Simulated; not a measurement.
# Mn₃Pd₅: which moments are parallel?

Mn₃Pd₅ (space group Cmmm, No. 65). Collinear spins, PBEsol. Red arrows stand for moments up, blue ones for moments down; the arrows' direction in space is only a way to draw them. Other atoms are drawn small. Thin lines mark a cell that repeats in the calculation.

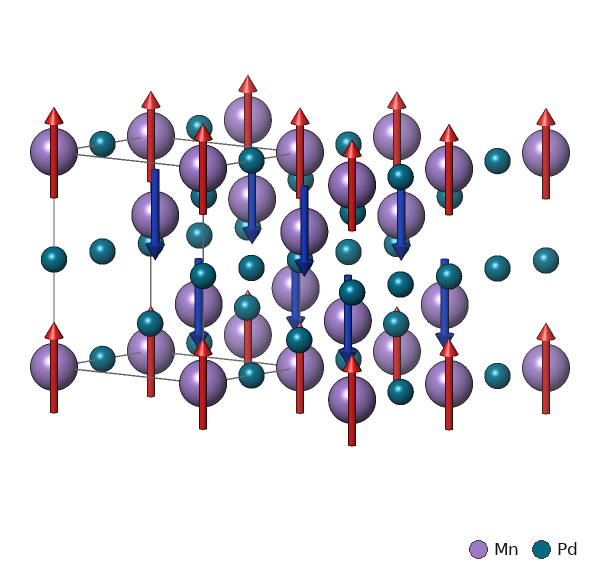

The Mn atoms carry 3.87 μB each, as the program attributes them to the atoms. Weaker moments, up to 0.11 μB on Pd, have no arrow. The moments don't cancel: 4.17 μB remain in this cell. One run doesn't tell whether another order has a lower energy.

Measured cost: 9.9 min on 4 threads of Arm Neoverse V1, shared host (SCF and magnetic anisotropy, from a saved state, PBEsol, spin-polarised, Mn3Pd5, 8 atoms, k-mesh 8×8×12, cutoff 420 eV). The earlier runs whose files it reads are not counted.
